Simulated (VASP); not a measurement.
# ScAgTe4Pb2: the relaxed cell at several levels, part 4 of 5

Aim: relax ScAgTe4Pb2 with several functionals, and compare the cells. The cell is invented: it takes the structure of a Materials Project entry for AgSbPb2S4 (space group 139 there), with some of its atoms replaced by other elements, volume scaled by an estimate. It may not be a known or stable phase.

VASP 6.6.1, plane waves and PAW; the level of theory is named at each step.

So far. Step 3 (Second relaxation): It ends with a largest force of 0.018 eV/Å and a pressure of -0.04 GPa. Step 4 (Relaxation with PBE): It ends with a largest force of 0.004 eV/Å and a pressure of 0.00 GPa. The conventional cell has a = 6.272 and c = 12.886 Å.

## (5) Relaxation with LDA

This step: LDA; plane waves and PAW (Pb_d, Te, Ag, Sc_sv); invented cell (VASP 6.6.1).

LDA, the lowest rung, knows the local density alone.

The input, INCAR:

```
SYSTEM = ScAgTe4Pb2
PREC = Accurate
ENCUT = 520
EDIFF = 1E-06
NELM = 100
ISMEAR = -1
SIGMA = 0.05
LREAL = .FALSE.
ALGO = Normal
GGA = CA
NBANDS = 45
LORBIT = 11
LWAVE = .FALSE.
LCHARG = .FALSE.
KPAR = 4
IBRION = 2
NSW = 60
ISIF = 3
EDIFFG = -0.01
```

The input, POSCAR:

```
ScAgTe4Pb2
1.0
   -3.1359448025      3.1359448025      6.4460140662
    3.1359448025     -3.1359448025      6.4460140662
    3.1359448025      3.1359448025     -6.4460140662
Pb Te Ag Sc
2 4 1 1
Direct
    0.2500000000      0.7500000000      0.5000000000
    0.7500000000      0.2500000000      0.5000000000
    0.0000000000      0.5000000000      0.5000000000
    0.2748415083      0.2748415083      0.0000000000
    0.5000000000      0.0000000000      0.5000000000
    0.7251584917      0.7251584917      0.0000000000
    0.0000000000      0.0000000000      0.0000000000
    0.5000000000      0.5000000000      0.0000000000
```

The input, KPOINTS:

```
Automatic mesh
0
Gamma
5 5 5
0 0 0
```

PAW data sets: Pb_d, Te, Ag and Sc_sv (PBE family, release 64).

Run with:

```
$ mpirun -np 4 vasp_std
```

The log of the run:

```text
[banner, memory and clock lines left out]
running    4 mpi-ranks, on    1 nodes
 distrk:  each k-point on    1 cores,    4 groups
 distr:  one band on    1 cores,    1 groups

 POSCAR found type information on POSCAR PbTeAgSc
 POSCAR found :  4 types and       8 ions
|                                                                             |
|               ----> ADVICE to this user running VASP <----                  |
|                                                                             |
|     You enforced a specific xc type in the INCAR file but a different       |
|     [... a line on the potential file left out ...]
|     I HOPE YOU KNOW WHAT YOU ARE DOING!                                     |
|                                                                             |

 LDA part: xc-table for (Slater(with rela. corr.)+CA(PZ))
 , standard interpolation
 POSCAR, INCAR and KPOINTS ok, starting setup
 FFT: planning ... GRIDC
 FFT: planning ... GRID_SOFT
 FFT: planning ... GRID
 WAVECAR not read
 entering main loop
       N       E                     dE             d eps       ncg     rms          rms(c)
DAV:   1     0.814049851904E+03    0.81405E+03   -0.31414E+04  1628   0.155E+03
DAV:   2     0.673925339943E+02   -0.74666E+03   -0.73491E+03  1620   0.448E+02
DAV:   3    -0.337626646011E+02   -0.10116E+03   -0.98291E+02  2248   0.181E+02
DAV:   4    -0.400389170667E+02   -0.62763E+01   -0.62226E+01  2320   0.466E+01
DAV:   5    -0.403507579298E+02   -0.31184E+00   -0.31096E+00  2688   0.108E+01    0.932E+00
DAV:   6    -0.377397077816E+02    0.26111E+01   -0.87883E+00  2480   0.192E+01    0.512E+00
DAV:   7    -0.377200333855E+02    0.19674E-01   -0.10088E+00  2294   0.472E+00    0.274E+00
DAV:   8    -0.376945058866E+02    0.25527E-01   -0.10745E-01  2408   0.206E+00    0.114E+00
DAV:   9    -0.376909497491E+02    0.35561E-02   -0.41218E-02  2432   0.134E+00    0.335E-01
DAV:  10    -0.376889937039E+02    0.19560E-02   -0.12366E-02  2264   0.723E-01    0.159E-01
DAV:  11    -0.376889381230E+02    0.55581E-04   -0.11176E-03  2350   0.240E-01    0.731E-02
DAV:  12    -0.376889377396E+02    0.38332E-06   -0.18354E-04  2432   0.767E-02    0.141E-02
DAV:  13    -0.376889333259E+02    0.44137E-05   -0.29675E-05  2143   0.281E-02    0.807E-03
DAV:  14    -0.376889333912E+02   -0.65294E-07   -0.18178E-06  1654   0.639E-03
   1 F= -.37688933E+02 E0= -.37687872E+02  d E =-.376889E+02
 curvature:   0.00 expect dE= 0.000E+00 dE for cont linesearch  0.000E+00
 trial: gam= 0.00000 g(F)=  0.171E-04 g(S)=  0.665E+00 ort = 0.000E+00 (trialstep = 0.100E+01)
 search vector abs. value=  0.665E+00
 bond charge predicted
       N       E                     dE             d eps       ncg     rms          rms(c)
DAV:   1    -0.463653978142E+02   -0.86765E+01   -0.22123E+02  1889   0.136E+02    0.181E+01
DAV:   2    -0.388107928701E+02    0.75546E+01   -0.27383E+01  1888   0.570E+01    0.551E+00
DAV:   3    -0.380144365931E+02    0.79636E+00   -0.30439E+00  2065   0.160E+01    0.217E+00
DAV:   4    -0.379231252458E+02    0.91311E-01   -0.57131E-01  2141   0.499E+00    0.969E-01
DAV:   5    -0.379193218452E+02    0.38034E-02   -0.67157E-02  2342   0.203E+00    0.893E-01
DAV:   6    -0.379189324873E+02    0.38936E-03   -0.56205E-03  2436   0.524E-01    0.695E-01
DAV:   7    -0.379189097512E+02    0.22736E-04   -0.38885E-03  2362   0.382E-01    0.134E-01
DAV:   8    -0.379188048464E+02    0.10490E-03   -0.92654E-04  2211   0.259E-01    0.398E-02
DAV:   9    -0.379188116460E+02   -0.67996E-05   -0.19183E-04  2059   0.766E-02    0.238E-02
DAV:  10    -0.379188081538E+02    0.34921E-05   -0.34613E-05  1782   0.392E-02    0.118E-02
DAV:  11    -0.379188090248E+02   -0.87091E-06   -0.49548E-06  1580   0.186E-02
   2 F= -.37918809E+02 E0= -.37917083E+02  d E =-.229876E+00
[... from here on, the cycles between the ionic steps are left out ...]
   3 F= -.37951752E+02 E0= -.37950264E+02  d E =-.262819E+00
   4 F= -.37957510E+02 E0= -.37956056E+02  d E =-.575852E-02
   5 F= -.37970101E+02 E0= -.37968708E+02  d E =-.183495E-01
   6 F= -.37975996E+02 E0= -.37974566E+02  d E =-.242436E-01
   7 F= -.37978847E+02 E0= -.37977698E+02  d E =-.285153E-02
   8 F= -.37978852E+02 E0= -.37977691E+02  d E =-.285633E-02
   9 F= -.37979337E+02 E0= -.37978200E+02  d E =-.484761E-03
  10 F= -.37980054E+02 E0= -.37978979E+02  d E =-.120262E-02
  11 F= -.37980065E+02 E0= -.37978999E+02  d E =-.121286E-02
 curvature:  -2.93 expect dE=-0.498E-03 dE for cont linesearch -0.518E-08
 trial: gam= 0.47537 g(F)=  0.394E-07 g(S)=  0.170E-03 ort = 0.152E-05 (trialstep = 0.125E+01)
 search vector abs. value=  0.468E-03
 bond charge predicted
       N       E                     dE             d eps       ncg     rms          rms(c)
DAV:   1    -0.379819359153E+02   -0.18706E-02   -0.71754E-02  1843   0.230E+00    0.242E-01
DAV:   2    -0.379805301538E+02    0.14058E-02   -0.51697E-03  2073   0.721E-01    0.968E-02
DAV:   3    -0.379802231475E+02    0.30701E-03   -0.89514E-04  2174   0.233E-01    0.570E-02
DAV:   4    -0.379801642034E+02    0.58944E-04   -0.20908E-04  2276   0.124E-01    0.239E-02
DAV:   5    -0.379801516397E+02    0.12564E-04   -0.54095E-05  2194   0.431E-02    0.969E-03
DAV:   6    -0.379801511084E+02    0.53129E-06   -0.95244E-06  1914   0.248E-02
  12 F= -.37980151E+02 E0= -.37979060E+02  d E =-.863912E-04
 trial-energy change:   -0.000086  1 .order   -0.000092   -0.000213    0.000028
 step:   1.0813(harm=  1.1034)  dis= 0.00285  next Energy=   -37.980153 (dE=-0.883E-04)
 reached required accuracy - stopping structural energy minimisation
```

The job ended after 15 min (4 MPI ranks of AMD EPYC 7R43, shared host; peak memory 2.2 GiB; 59 min of CPU time).

OUTCAR, selected parts (step 5):

```text
   NELECT =      74.0000    total number of electrons

 E-fermi :   6.5120

 k-point     1 :       0.0000    0.0000    0.0000
  band No.  band energies     occupation
    ...
     33       3.5031      2.00000
     34       5.1202      2.00000
     35       5.1480      2.00000
     36       5.1480      2.00000
     37       5.8517      2.00000
     38       6.6382      0.14822
     39       6.6751      0.07371
     40       6.9676      0.00022
     41       6.9676      0.00022
     42       7.1254      0.00001
    ...

  Total       -0.0633809     -0.0633809     -0.0182730      0.0000000     -0.0000000      0.0000000
  in kB       -0.4391231     -0.4391231     -0.1266012      0.0000000     -0.0000000      0.0000000
  external PRESSURE =      -0.3349492 kB  Pullay stress =       0.0000000 kB

 POSITION                                       TOTAL-FORCE (eV/Angst)
 -----------------------------------------------------------------------------------
      3.05679     -0.00000      3.09359         0.000000     -0.000000      0.000000
     -0.00000      3.05679      3.09359         0.000000     -0.000000      0.000000
      3.05679      0.00000      0.00000         0.000000     -0.000000     -0.000000
      0.00000      0.00000      3.29555        -0.000000      0.000000      0.000113
      0.00000      3.05679      0.00000         0.000000     -0.000000     -0.000000
      0.00000      0.00000      9.07880         0.000000      0.000000     -0.000113
     -0.00000      0.00000      0.00000         0.000000     -0.000000     -0.000000
      0.00000      0.00000      6.18717         0.000000     -0.000000     -0.000000
 -----------------------------------------------------------------------------------
    total drift:                               -0.000000     -0.000000      0.000000

  FREE ENERGIE OF THE ION-ELECTRON SYSTEM (eV)
  ---------------------------------------------------
  free  energy   TOTEN  =       -37.9801511084 eV

  energy  without entropy=      -37.9779695559  energy(sigma->0) =      -37.97906033

[... 8 parts as in an earlier step ...]

[... 10 further parts left out ...]
```

The PAW data sets were made with PBE, though LDA sets exist; this is a small mismatch.

Relaxation path:

```csv
step,energy less that of the first step (eV),largest force (eV/Å),pressure (GPa),volume (Å³)
1,0.0000,0.0133,-3.83,253.56
2,-0.2299,0.3563,1.67,226.77
3,-0.2628,0.2564,0.00,233.23
4,-0.2686,0.2168,0.00,232.97
5,-0.2812,0.1069,0.01,232.19
6,-0.2871,0.0805,0.10,230.62
7,-0.2899,0.0636,0.01,230.72
8,-0.2899,0.0646,0.01,230.72
9,-0.2904,0.0496,0.02,230.77
10,-0.2911,0.0059,0.03,230.91
11,-0.2911,0.0006,0.04,230.93
12,-0.2912,0.0001,-0.03,231.25
```

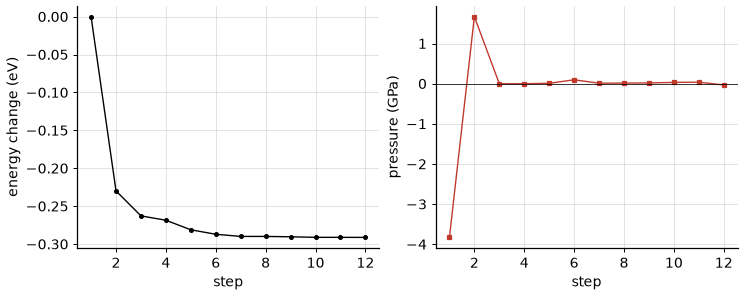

Energy and pressure along the relaxation.

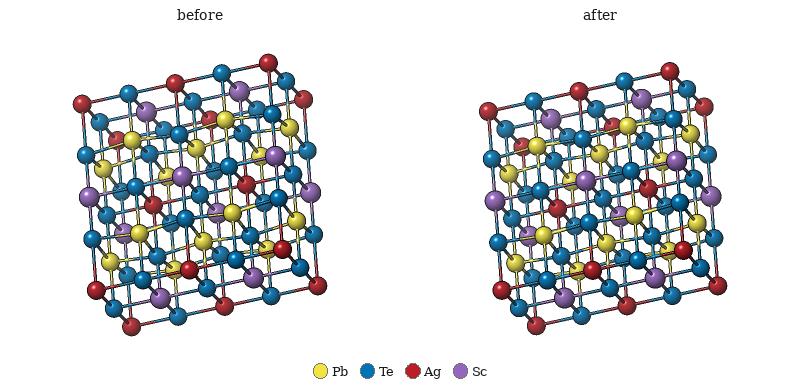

Before and after, at one scale.

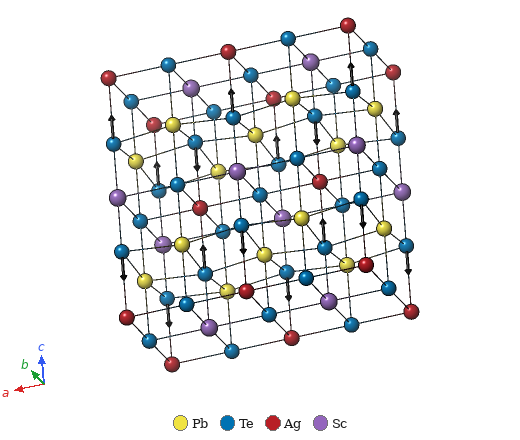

Displacements in the relaxation, exaggerated, measured against the changing cell; the longest in the cell stands for 0.11 Å. 2×1×1 conventional cells are drawn. Some periodic images of atoms are drawn too.

```csv
"conventional cell, symmetrised",before,after,change
a (Å),6.272,6.114,-2.5 %
b (Å),6.272,6.114,-2.5 %
c (Å),12.892,12.374,-4.0 %
volume (Å³/atom),31.70,28.91,-8.8 %
```

The atoms that moved most (Å, as changes of fractional coordinates times the final cell):

```csv
atom,dx,dy,dz,length
Te4,0.000,0.000,-0.105,0.105
Te6,0.000,0.000,0.105,0.105
```

Final coordinates:

```cif
data_structure
_symmetry_space_group_name_H-M 'P 1'
_symmetry_Int_Tables_number 1
_cell_length_a 7.5478
_cell_length_b 7.5478
_cell_length_c 7.5478
_cell_angle_alpha 132.219
_cell_angle_beta 132.219
_cell_angle_gamma 69.884
_cell_volume 231.25
loop_
_atom_site_label
_atom_site_type_symbol
_atom_site_fract_x
_atom_site_fract_y
_atom_site_fract_z
_atom_site_occupancy
Pb1 Pb 0.25000 0.75000 0.50000 1
Pb2 Pb 0.75000 0.25000 0.50000 1
Te3 Te 0.00000 0.50000 0.50000 1
Te4 Te 0.26632 0.26632 0.00000 1
Te5 Te 0.50000 0.00000 0.50000 1
Te6 Te 0.73368 0.73368 0.00000 1
Ag7 Ag 0.00000 0.00000 0.00000 1
Sc8 Sc 0.50000 0.50000 0.00000 1
```

This step gave:

| Item | Value |
| --- | --- |
| free energy (TOTEN) | -37.98 eV |
| energy at zero smearing | -37.98 eV |
| Fermi energy | 6.512 eV |
| pressure | -0.03349 GPa |
| least direct gap at k | 0, 0, 0 |
| SCF cycles over all ionic steps | 88 |
| gap on the k-mesh | 0.2929 eV |
| least direct gap on the k-mesh | 0.7865 eV |

It ends at 28.91 Å³/atom, -8.8 % from the start, with -0.03 GPa left. The conventional cell has a = 6.114 and c = 12.374 Å.

## (6) Relaxation with PBEsol

This step: PBEsol; plane waves and PAW (Pb_d, Te, Ag, Sc_sv); invented cell (VASP 6.6.1).

PBEsol restores the gradient expansion of exchange and is tuned for the cells of solids.

INCAR, as its differences from that of step 5:

```diff
@@ -9,3 +9,3 @@
 ALGO = Normal
-GGA = CA
+GGA = PS
 NBANDS = 45
```

POSCAR is that of step 5.

KPOINTS is that of step 5.

Run with:

```
$ mpirun -np 4 vasp_std
```

The log of the run:

```text
[banner, memory and clock lines left out]
running    4 mpi-ranks, on    1 nodes
[...]
[... a notice as in an earlier step ...]

 LDA part: xc-table for (Slater+PW92), standard interpolation
 POSCAR, INCAR and KPOINTS ok, starting setup
[...]
entering main loop
       N       E                     dE             d eps       ncg     rms          rms(c)
DAV:   1     0.814516711985E+03    0.81452E+03   -0.31477E+04  1628   0.155E+03
DAV:   2     0.698234989139E+02   -0.74469E+03   -0.73308E+03  1620   0.449E+02
DAV:   3    -0.315164276723E+02   -0.10134E+03   -0.98422E+02  2240   0.180E+02
DAV:   4    -0.377974073732E+02   -0.62810E+01   -0.62329E+01  2336   0.469E+01
[...]
DAV:  12    -0.355698827999E+02    0.95271E-06   -0.34119E-04  2318   0.122E-01    0.211E-02
DAV:  13    -0.355698702753E+02    0.12525E-04   -0.65961E-05  2224   0.559E-02    0.885E-03
DAV:  14    -0.355698705281E+02   -0.25280E-06   -0.38993E-06  1868   0.944E-03
   1 F= -.35569871E+02 E0= -.35569226E+02  d E =-.355699E+02
[... from here on, the cycles between the ionic steps are left out ...]
   2 F= -.35673471E+02 E0= -.35672542E+02  d E =-.103600E+00
   3 F= -.35683910E+02 E0= -.35683065E+02  d E =-.114039E+00
   4 F= -.35687344E+02 E0= -.35686518E+02  d E =-.343407E-02
   5 F= -.35694918E+02 E0= -.35694133E+02  d E =-.110081E-01
   6 F= -.35698642E+02 E0= -.35697863E+02  d E =-.147327E-01
   7 F= -.35700404E+02 E0= -.35699756E+02  d E =-.176168E-02
   8 F= -.35700404E+02 E0= -.35699758E+02  d E =-.176185E-02
   9 F= -.35700668E+02 E0= -.35700030E+02  d E =-.263931E-03
  10 F= -.35701047E+02 E0= -.35700432E+02  d E =-.642722E-03
  11 F= -.35701050E+02 E0= -.35700437E+02  d E =-.646148E-03
  12 F= -.35701088E+02 E0= -.35700465E+02  d E =-.374207E-04
 trial-energy change:   -0.000037  1 .order   -0.000046   -0.000111    0.000019
 step:   1.0115(harm=  1.0937)  dis= 0.00181  next Energy=   -35.701090 (dE=-0.396E-04)
 reached required accuracy - stopping structural energy minimisation
```

Wall time 15 min (4 MPI ranks); peak memory 2.6 GiB.

Parts of OUTCAR (step 6):

```text
  Total       -0.0502793     -0.0502793     -0.0129957      0.0000000      0.0000000      0.0000000
  in kB       -0.3384019     -0.3384019     -0.0874670      0.0000000      0.0000000      0.0000000
  external PRESSURE =      -0.2547569 kB  Pullay stress =       0.0000000 kB

 POSITION                                       TOTAL-FORCE (eV/Angst)
 -----------------------------------------------------------------------------------
      3.08357      0.00000      3.12946        -0.000000     -0.000000     -0.000000
      0.00000      3.08357      3.12946        -0.000000     -0.000000     -0.000000
      3.08357      0.00000      0.00000        -0.000000     -0.000000      0.000000
      0.00000      0.00000      3.35590        -0.000000     -0.000000      0.000819
      0.00000      3.08357      0.00000        -0.000000     -0.000000      0.000000
      0.00000      0.00000      9.16193         0.000000      0.000000     -0.000819
      0.00000      0.00000     -0.00000        -0.000000     -0.000000      0.000000
      0.00000      0.00000      6.25892        -0.000000     -0.000000      0.000000
 -----------------------------------------------------------------------------------
    total drift:                               -0.000000     -0.000000      0.000000

  FREE ENERGIE OF THE ION-ELECTRON SYSTEM (eV)
  ---------------------------------------------------
  free  energy   TOTEN  =       -35.7010876511 eV

  energy  without entropy=      -35.6998424915  energy(sigma->0) =      -35.70046507

[... 2 parts as in an earlier step ...]

[... 2 further parts left out ...]
[key lines of the parts left out:]
E-fermi :   6.3372
```

The PAW data sets were made with PBE, which is usual practice but a small mismatch for other functionals.

Relaxation path:

```csv
step,energy less that of the first step (eV),largest force (eV/Å),pressure (GPa),volume (Å³)
1,0.0000,0.0214,-2.50,253.56
2,-0.1036,0.2519,0.90,235.82
3,-0.1140,0.1971,0.00,239.75
4,-0.1175,0.1675,-0.01,239.54
5,-0.1250,0.0842,0.00,238.92
6,-0.1288,0.0635,0.04,237.68
7,-0.1305,0.0471,0.01,237.61
8,-0.1305,0.0467,0.01,237.61
9,-0.1308,0.0357,0.01,237.65
10,-0.1312,0.0020,0.02,237.76
11,-0.1312,0.0006,0.03,237.77
12,-0.1312,0.0008,-0.03,238.05
```

```csv
"conventional cell, symmetrised",before,after,change
a (Å),6.272,6.167,-1.7 %
b (Å),6.272,6.167,-1.7 %
c (Å),12.892,12.518,-2.9 %
volume (Å³/atom),31.70,29.76,-6.1 %
```

The atoms that moved most (Å, as changes of fractional coordinates times the final cell):

```csv
atom,dx,dy,dz,length
Te4,0.000,0.000,-0.085,0.085
Te6,0.000,0.000,0.085,0.085
```

The relaxed structure:

```xyz
8
Lattice="-3.0836 3.0836 6.2589 3.0836 -3.0836 6.2589 3.0836 3.0836 -6.2589" Properties=species:S:1:pos:R:3 pbc="T T T"
Pb    3.0836    0.0000    3.1295
Pb    0.0000    3.0836    3.1295
Te    3.0836    0.0000    0.0000
Te    0.0000    0.0000    3.3559
Te    0.0000    3.0836    0.0000
Te    0.0000    0.0000    9.1619
Ag    0.0000    0.0000    0.0000
Sc    0.0000    0.0000    6.2589
```

It ends at 29.76 Å³/atom, -6.1 % from the start, with -0.03 GPa left. The conventional cell has a = 6.167 and c = 12.518 Å.

(Continued in part 5 of 5.)

[Lines on the potential files, build, host, timing and source positions are cut from VASP's logs without a mark.]

[Logs are printed without paths, hosts, clocks, repeated set-up lines and the standing remarks that a program may print on its own settings, such as how far it seeks lower states.]

[Hosts, paths, dates, database ids (printed as entryN), source tags and the programs' standing remarks are cut or masked in the printed files.]

[A measured line is paired with the nearest computed mode of its activity, which favours agreement.]

[In band tables of VASP the shares of atoms and orbitals are scaled to a sum of 1 inside the atoms' spheres.]
